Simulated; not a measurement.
# EuSi2Pd2: parallel and opposed starts

Aim: find out whether EuSi2Pd2 carries moments, and which collinear order costs least.

Method: PBEsol with U = 6 eV on Eu f; plane-wave spin-polarised DFT, collinear, default PAW files, self-consistent single point.

**1. Starting point**

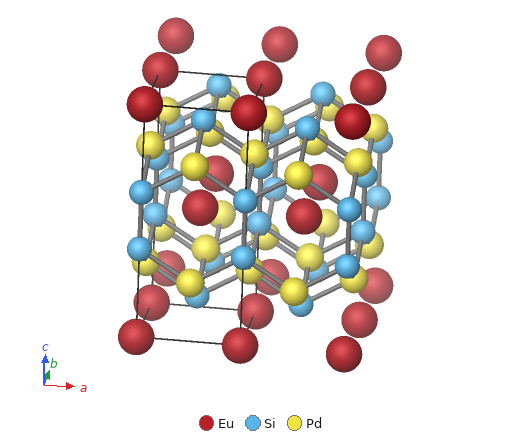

The cell as given, slightly off an axis (europium red, silicon blue, palladium yellow). 2×2×1 cells are drawn. This picture shows the conventional cell, with its axes. Some periodic images of atoms are drawn too.

Structure file:

```cif
data_structure
_symmetry_space_group_name_H-M 'I4/mmm'
_symmetry_Int_Tables_number 139
_cell_length_a 4.2368
_cell_length_b 4.2368
_cell_length_c 9.9528
_cell_angle_alpha 90.000
_cell_angle_beta 90.000
_cell_angle_gamma 90.000
_cell_volume 178.65
loop_
_atom_site_label
_atom_site_type_symbol
_atom_site_symmetry_multiplicity
_atom_site_Wyckoff_symbol
_atom_site_fract_x
_atom_site_fract_y
_atom_site_fract_z
_atom_site_occupancy
Eu1 Eu 2 a 0.00000 0.00000 0.00000 1
Si1 Si 4 e 0.50000 0.50000 0.12155 1
Pd1 Pd 4 d 0.50000 0.00000 0.25000 1
```

**2. Start 1: ferro +**

The first start has every moment pointing the same way.

The input, input.yaml:

```yaml
crystal:
  lattice:
    - [-2.1183862774, 2.1183862774, 4.9763781009]
    - [2.1183862774, -2.1183862774, 4.9763781009]
    - [2.1183862774, 2.1183862774, -4.9763781009]
  atoms:
    - { symbol: Eu, position: [0.0, 0.0, 0.0], spin: 7.0 }
    - { symbol: Si, position: [0.62154716, 0.62154716, 0.0] }
    - { symbol: Si, position: [0.37845284, 0.37845284, 0.0] }
    - { symbol: Pd, position: [0.25, 0.75, 0.5] }
    - { symbol: Pd, position: [0.75, 0.25, 0.5] }
magnetization:
  spin_polarized: true
kpoints:
  mp_grid: { grid: [12, 12, 12] }
hamiltonian:
  xc: pbesol
  hubbard:
    sites: [{ species: Eu, l: f, u_eff: 6.0 }]
    projectors: ortho-atomic
scf:
  occupations: { method: fermi_dirac, width: 0.05 }
  lower_state_search: "off"
checkpoint:
  write: ground.run
  compress: false
  write_wavefunctions: false
  write_every: 100000
```

Command:

```bash
$ dft run input.yaml --threads 4 --pin off --max-ram 15360MiB --backend cpu --events-out ev --progress --plain --runs-dir out
```

Numbers of over 12 decimals in the logs are rounded to 6 here.

The log of the run:

```text
Engine: dft, aarch64-unknown-linux-gnu
Pseudopotentials: kind: paw
Pseudopotential: Eu, paw, valence charge 17, recommended cutoff 420 eV (normal), Eu.paw
Pseudopotential: Si, paw, valence charge 4, recommended cutoff 420 eV (normal), Si.paw
Pseudopotential: Pd, paw, valence charge 18, recommended cutoff 420 eV (normal), Pd.paw
Functional definition: PBEsol
  exchange = pbesol_x
  correlation = pbesol_c
Crystal: 5 atoms, lattice volume = 89.327 Å³
Basis set: ecut = 420 eV, 1729 PW (Γ)
Bands: 41, of which v1, the nominal top of the filled ones, is band 31 counted from 1 (30 counted from 0)
Symmetry: 16 space group operations
Space group: I4/mmm (ITA 139), of the structure as read, at distance tolerance 4.5e-5 Å
Magnetic group: BNS 139.531 (UNI 1191), of the structure as read, at distance tolerance 4.5e-5 Å
k-points: 163 of 1728
Non-local potential: Eu, projectors of the file, l = 0: 3, l = 1: 2, l = 2: 2, l = 3: 3
Non-local potential: Si, projectors of the file, l = 0: 2, l = 1: 2, l = 2: 2
Non-local potential: Pd, projectors of the file, l = 0: 2, l = 1: 2, l = 2: 2, l = 3: 1
PAW form: soft (Blöchl's): semilocal exchange-correlation on the pseudo side does not see the compensation charge
PAW frozen core: Eu, regenerated for the run's functional, and the local potential with it (the file was generated under x = pbe(κ = 0.804, μ = 0.219515), c = pbe(β = 0.066725))
PAW frozen core: Si, regenerated for the run's functional, and the local potential with it (the file was generated under x = pbe(κ = 0.804, μ = 0.219515), c = pbe(β = 0.066725))
PAW frozen core: Pd, regenerated for the run's functional, and the local potential with it (the file was generated under x = pbe(κ = 0.804, μ = 0.219515), c = pbe(β = 0.066725))
PAW one-centre angular grid: Eu, 590 points (default); XC on 64 Gauss nodes
PAW one-centre angular grid: Si, 110 points (default); XC on 64 Gauss nodes
PAW one-centre angular grid: Pd, 590 points (default); XC on 64 Gauss nodes
Initial density: superposition of atomic densities (chi_scale 0.1, normalization cell)
Starting moments: Σ|m| = 7 μB on 1 of 5 sites
Initial wavefunctions: pseudopotential atomic-orbital guess
Functional: x = pbesol(κ = 0.804, μ = 0.123457), c = pbesol(β = 0.046)
SCF iter   1: F=—  HF=-23733.821030 eV  |F-HF|=—  |Δ(HF+E_count)|=         —  Δρ=2.48e-1 (↑2.48e-1 ↓1.98e-1)  dr2=8.81e1  dr2_m=2.96e1  M=7.484 μB ∫|m|=7.839 μB  β_m=1.00  ethr=3.10e-3  ⟨swp⟩=6.5  Hψ=53079  notcnv=0
preconditioner: auto → Kerker (q_TF=auto, 2.560 Å⁻¹)  [metal: Δε(μ)=0.007 eV  Ē_g=9.139 eV  σ=0.050 eV  W_gap=0.03  n_scr=32 (ndim 8)  ℏωp=25.8 eV  f_vac=0.000  D(μ)=2.20/eV (n_scr^D=14)]
spin=Collinear: Kerker preconditioning applied to the charge; magnetization (m = ρ↑ − ρ↓) channel mixes plain (no charge-response kernel on spin).
SCF iter   2: F=—  HF=-23717.178481 eV  |F-HF|=—  |Δ(HF+E_count)|=    1.66e1  Δρ=4.44e-2 (↑4.44e-2 ↓3.08e-2)  dr2=5.02e0  dr2_m=5.67e-1  M=7.222 μB ∫|m|=7.326 μB  β_m=1.00  ethr=3.10e-3  ⟨swp⟩=4.0  Hψ=35915  notcnv=0  defer=1010
SCF iter   3: F=—  HF=-23719.307274 eV  |F-HF|=—  |Δ(HF+E_count)|=    2.13e0  Δρ=1.98e-2 (↑1.98e-2 ↓1.45e-2)  dr2=9.12e-1  dr2_m=2.95e-2  M=7.226 μB ∫|m|=7.267 μB  β_m=1.00  ethr=3.10e-3  ⟨swp⟩=3.7  Hψ=24562  notcnv=0  defer=1099
SCF iter   4: F=—  HF=-23721.201613 eV  |F-HF|=—  |Δ(HF+E_count)|=    1.89e0  Δρ=1.82e-2 (↑1.82e-2 ↓5.68e-3)  dr2=3.25e-1  dr2_m=6.48e-2  M=7.128 μB ∫|m|=7.159 μB  β_m=0.30  ethr=1.50e-3  ⟨swp⟩=4.3  Hψ=28890  notcnv=0  defer=1112
SCF iter   5: F=—  HF=-23723.295961 eV  |F-HF|=—  |Δ(HF+E_count)|=    2.09e0  Δρ=4.42e-3 (↑2.71e-3 ↓4.42e-3)  dr2=3.28e-2  dr2_m=5.96e-3  M=7.207 μB ∫|m|=7.235 μB  β_m=1.00  ethr=5.33e-4  ⟨swp⟩=3.3  Hψ=24346  notcnv=0  defer=1015
SCF iter   6: F=—  HF=-23724.014144 eV  |F-HF|=—  |Δ(HF+E_count)|=   7.18e-1  Δρ=2.17e-3 (↑1.97e-3 ↓2.17e-3)  dr2=2.05e-2  dr2_m=2.90e-4  M=7.215 μB ∫|m|=7.240 μB  β_m=1.00  ethr=5.37e-5  ⟨swp⟩=2.5  Hψ=22800  notcnv=0  defer=1012
SCF iter   7: F=—  HF=-23724.346331 eV  |F-HF|=—  |Δ(HF+E_count)|=   3.32e-1  Δρ=3.43e-3 (↑3.43e-3 ↓7.49e-4)  dr2=6.18e-3  dr2_m=3.30e-3  M=7.189 μB ∫|m|=7.214 μB  β_m=0.30  ethr=3.36e-5  ⟨swp⟩=2.8  Hψ=23429  notcnv=0  defer=1012
SCF iter   8: F=—  HF=-23724.469419 eV  |F-HF|=—  |Δ(HF+E_count)|=   1.23e-1  Δρ=1.84e-3 (↑1.84e-3 ↓7.72e-4)  dr2=1.23e-3  dr2_m=1.28e-3  M=7.196 μB ∫|m|=7.221 μB  β_m=0.30  ethr=1.01e-5  ⟨swp⟩=2.0  Hψ=20174  notcnv=0  defer=1007
SCF iter   9: F=—  HF=-23724.531245 eV  |F-HF|=—  |Δ(HF+E_count)|=   6.18e-2  Δρ=9.52e-4 (↑9.52e-4 ↓8.86e-4)  dr2=2.84e-4  dr2_m=6.54e-4  M=7.198 μB ∫|m|=7.223 μB  β_m=0.30  ethr=2.02e-6  ⟨swp⟩=2.2  Hψ=21072  notcnv=0  defer=1008
Mixer restart at iter 9: flushing history
spin-set hold released at iteration 9 (site moments contracting): the magnetisation degrees of freedom join the quasi-Newton model from the next iteration; the mixer history was flushed
SCF iter  10: F=—  HF=-23724.560780 eV  |F-HF|=—  |Δ(HF+E_count)|=   2.95e-2  Δρ=8.27e-4 (↑5.69e-4 ↓8.27e-4)  dr2=8.23e-5  dr2_m=3.85e-4  M=7.201 μB ∫|m|=7.225 μB  β_m=0.65  ethr=4.65e-7  ⟨swp⟩=2.4  Hψ=20774  notcnv=0  defer=1008
SCF iter  11: F=—  HF=-23724.591281 eV  |F-HF|=—  |Δ(HF+E_count)|=   3.05e-2  Δρ=1.57e-3 (↑1.57e-3 ↓3.31e-4)  dr2=1.61e-3  dr2_m=6.55e-4  M=7.198 μB ∫|m|=7.222 μB  β_m=0.49  ethr=1.35e-7  ⟨swp⟩=3.4  Hψ=33437  notcnv=0  defer=1007
SCF iter  12: F=—  HF=-23724.590750 eV  |F-HF|=—  |Δ(HF+E_count)|=   5.31e-4  Δρ=3.26e-4 (↑3.26e-4 ↓2.63e-4)  dr2=4.01e-6  dr2_m=7.07e-5  M=7.203 μB ∫|m|=7.227 μB  β_m=0.75  ethr=1.35e-7  ⟨swp⟩=2.7  Hψ=26565  notcnv=0  defer=1008
SCF iter  13: F=—  HF=-23724.590790 eV  |F-HF|=—  |Δ(HF+E_count)|=   4.01e-5  Δρ=1.58e-4 (↑1.58e-4 ↓6.88e-5)  dr2=5.97e-6  dr2_m=1.05e-5  M=7.204 μB ∫|m|=7.227 μB  β_m=0.87  ethr=6.58e-9  ⟨swp⟩=2.1  Hψ=19923  notcnv=0  defer=1008
SCF iter  14: F=—  HF=-23724.590791 eV  |F-HF|=—  |Δ(HF+E_count)|=   1.17e-6  Δρ=1.88e-5 (↑1.88e-5 ↓1.59e-5)  dr2=1.26e-6  dr2_m=8.56e-9  M=7.204 μB ∫|m|=7.228 μB  β_m=0.72  ethr=6.58e-9  ⟨swp⟩=2.2  Hψ=18679  notcnv=0  defer=1008
iter 15 met the thresholds in force, and the SCF goes on: an eigenvalue changes by 1.05 meV, over its tolerance of 0.50 meV (output.eigenvalues, Limitations)
SCF iter  15: F=-23724.590791 eV  HF=-23724.590791 eV  |F-HF|=2.98e-8  |Δ(HF+E_count)|=   2.18e-7  Δρ=4.73e-6 (↑4.73e-6 ↓4.51e-6)  dr2=4.20e-8  dr2_m=5.68e-9  M=7.204 μB ∫|m|=7.228 μB  β_m=0.79  ethr=1.64e-10  ⟨swp⟩=12.3  Hψ=65753  notcnv=0
SCF iter  16: F=-23724.590791 eV  HF=-23724.590791 eV  |F-HF|=9.64e-10  |Δ(HF+E_count)|=  4.91e-10  Δρ=1.33e-6 (↑1.33e-6 ↓1.06e-6)  dr2=9.09e-10  dr2_m=9.17e-10  M=7.205 μB ∫|m|=7.228 μB  ethr=6.88e-11  ⟨swp⟩=1.2  Hψ=33475  notcnv=0
SCF 1 converged in 16 iterations: F = -23724.590791 eV  dr2 = 9.09e-10
  greatest PAW one-centre occupation: 1.000 electrons in one spin orbital (limit 2), on the Eu atom at site 0 (counted from 0), in its partial waves of l = 0
SCF converged after 16 iterations
an eigenvalue changed by more than its tolerance at an iteration that met the thresholds in force, so the SCF went on 1 time: the last check found none over its tolerance
Magnetization: 7.2046 μB (34.1023 up, 26.8977 down)
Absolute magnetization: 7.2296 μB (∫|ρ↑−ρ↓|, with the PAW one-centre terms)
Spin contamination: 0.0419 ħ² per cell (⟨S²⟩ above its minimum at these occupations)
Per-site moments (μB) at R_I (Å): [(6.888118, 1.332737), (0.00582538, 0.998027), (0.00582538, 0.998027), (0.024463, 1.020637), (0.024463, 1.020637)]
Free energy (F): -23724.590791 eV
Harris-Foulkes:  -23724.590791 eV  (|F-HF|=9.64e-10)
Internal energy: -23724.564795 eV  (E = F + TS)
E sigma→0 (E₀):  -23724.577793 eV
Entropy (-TS):   -0.025996 eV (-5.199 meV/atom)
Fermi energy:    14.051553 eV
--- Per-component energies (eV) ---
  E_band       = -398.046683
  E_kinetic    = 1464.736293
  E_local      = -7019.439386  (includes V_loc(G=0)·N_el)
  E_nonlocal   = 965.372334
  E_hartree    = 2912.183721
  E_xc         = -624.358017
  E_vxc        = -723.320695  (∫ρ·V_xc dr)
  E_hubbard    = 0.315215  (on-site DFT+U / exact-exchange correction)
  E_vhub       = -20.117517  (the Hubbard potential's part of the band-sum identity)
  E_paw        = -14655.761370  (= ΣΔE_a)
  E_vpaw       = -889.645553  (= ΣTr[D̂ρ^β])
  E_aug_tail   = 0.000428  (compensation charges beyond the density's cutoff)
  E_ewald      = -6768.869014
  E_core_change = 1.255001  (= ΣΔE_core)
  E_smearing   = -0.025996  (= −TS)
  E_closure    = 0.000000  (closes the sum)
  Σ components = -23724.590791   (vs F -23724.590791, Δ=0.00e0)
Occupation matrices written to <dir>
```

The job ended after 39 s (4 threads of Arm Neoverse V1, shared host; peak memory 1.2 GiB).

Site moment by atom:

| atom | site moment (μB) |
| --- | --- |
| Eu1 | 6.89 |
| Si2 | 0.01 |
| Si3 | 0.01 |
| Pd4 | 0.02 |
| Pd5 | 0.02 |

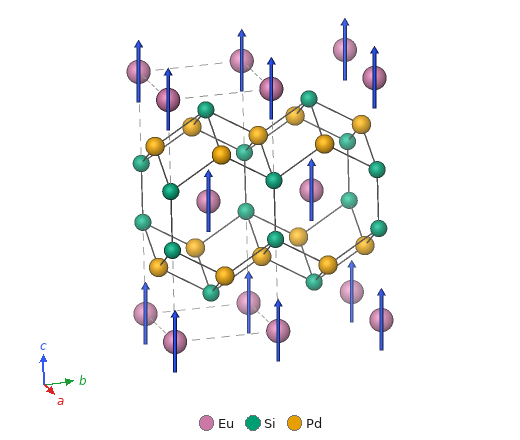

Site moment as arrows, the longest 6.89 μB. Up and down stand for the sign. Arrows give size and sign along the axis of quantisation, drawn up and down the page. 1×2×1 conventional cells are drawn. Some periodic images of atoms are drawn too.

The run ends ferromagnetic, with moments up to 6.89 μB.

**3. Order 2, typed as antiferro q=(0,0,1/2) +−**

Wavevectors q are in fractions of the reciprocal vectors of the first cell as typed.

Opposed moments come next; the k mesh has the same density, so that energies compare.

This order needs a doubled cell of 10 atoms.

input.yaml, the sections that differ from step 2:

```yaml
crystal:
  lattice:
    - [-2.1183862774, 2.1183862774, 4.9763781009]
    - [2.1183862774, -2.1183862774, 4.9763781009]
    - [4.2367725548, 4.2367725548, -9.9527562018]
  atoms:
    - { symbol: Eu, position: [0.0, 0.0, 0.0], spin: 7.0 }
    - { symbol: Eu, position: [0.0, 0.0, 0.5], spin: -7.0 }
    - { symbol: Si, position: [0.62154716, 0.62154716, 0.0] }
    - { symbol: Si, position: [0.62154716, 0.62154716, 0.5] }
    - { symbol: Si, position: [0.37845284, 0.37845284, 0.0] }
    - { symbol: Si, position: [0.37845284, 0.37845284, 0.5] }
    - { symbol: Pd, position: [0.25, 0.75, 0.25] }
    - { symbol: Pd, position: [0.25, 0.75, 0.75] }
    - { symbol: Pd, position: [0.75, 0.25, 0.25] }
    - { symbol: Pd, position: [0.75, 0.25, 0.75] }
kpoints:
  mp_grid: { grid: [12, 12, 6] }
# magnetization, hamiltonian, scf, checkpoint: as in step 2
```

The log of the run:

```text
[...]
Crystal: 10 atoms, lattice volume = 178.654 Å³
Basis set: ecut = 420 eV, 3475 PW (Γ)
Bands: 82, of which v1, the nominal top of the filled ones, is band 61 counted from 1 (60 counted from 0)
Symmetry: 8 space group operations
[...]
k-points: 154 of 864
[...]
Starting moments: Σ|m| = 14 μB on 2 of 10 sites
Starting magnetic order: antiferromagnet; a translation exchanges its spin sublattices: spin-degenerate at every k-point
[...]
SCF iter   1: F=—  HF=-47467.827412 eV  |F-HF|=—  |Δ(HF+E_count)|=         —  Δρ=2.24e-1 (↑2.24e-1 ↓2.24e-1)  dr2=1.77e2  dr2_m=5.92e1  M=0.000 μB ∫|m|=15.698 μB  β_m=1.00  ethr=3.10e-3  ⟨swp⟩=5.5  Hψ=48692  notcnv=0  defer=321
[...]
SCF iter  16: F=-47449.190109 eV  HF=-47449.190109 eV  |F-HF|=1.87e-9  |Δ(HF+E_count)|=   9.50e-9  Δρ=7.96e-7 (↑7.96e-7 ↓7.96e-7)  dr2=1.00e-9  dr2_m=6.75e-10  M=0.000 μB ∫|m|=14.401 μB  ethr=7.07e-11  ⟨swp⟩=1.2  Hψ=30906  notcnv=0
SCF 1 converged in 16 iterations: F = -47449.190109 eV  dr2 = 1.00e-9
[...]
SCF converged after 16 iterations
[...]
Magnetization: 0.0000 μB (61.0000 up, 61.0000 down)
Absolute magnetization: 14.4115 μB (∫|ρ↑−ρ↓|, with the PAW one-centre terms)
[...]
Per-site moments (μB) at R_I (Å): [(6.885496, 1.332737), (-6.885496, 1.332737), (-0.000847301, 0.998027), (0.000847301, 0.998027), (-0.000847301, 0.998027), (0.000847301, 0.998027), (-1.6768555777857497e-16, 1.020637), (-6.59534269649535e-17, 1.020637), (6.60304811137595e-17, 1.020637), (-2.866386117350543e-16, 1.020637)]
Free energy (F): -47449.190109 eV
[...]
Internal energy: -47449.138573 eV  (E = F + TS)
E sigma→0 (E₀):  -47449.164341 eV
Entropy (-TS):   -0.051536 eV (-5.154 meV/atom)
Fermi energy:    14.050834 eV
[...]
Occupation matrices written to <dir>
```

Run time: 78 s. Hardware: 4 threads; peak memory 3.3 GiB; 5.1 min of CPU time.

Site moment by atom:

| atom | site moment (μB) |
| --- | --- |
| Eu1 | 6.89 |
| Eu2 | -6.89 |
| Si3 | 0.00 |
| Si4 | 0.00 |
| Si5 | 0.00 |
| Si6 | 0.00 |
| Pd7 | 0.00 |
| Pd8 | 0.00 |
| Pd9 | 0.00 |
| Pd10 | 0.00 |

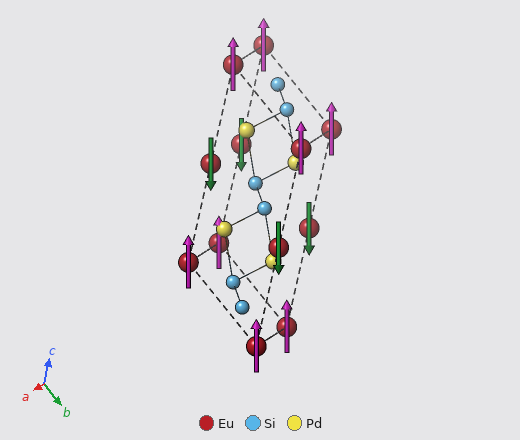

Site moment as arrows, the longest 6.89 μB. Up and down stand for the sign. Arrows give size and sign along the axis of quantisation, drawn up and down the page. The two directions have two colours. Some periodic images of atoms are drawn too.

The run ends antiferromagnetic, with moments up to 6.89 μB, 0.853 meV an atom below the first run in free energy.

(Continued in part 2 of 2.)

[Logs and program files are shortened in this print: banners, set-up blocks, solver, clock and traceback lines can be left out without a mark of their own.]

[Logs are printed without paths, hosts, clocks, repeated set-up lines and the standing remarks that a program may print on its own settings, such as how far it seeks lower states.]

[Hosts, paths, dates, database ids (printed as entryN), source tags and the programs' standing remarks are cut or masked in the printed files.]

[Where a cell is said to come from a database of computed structures, the database is the Materials Project.]
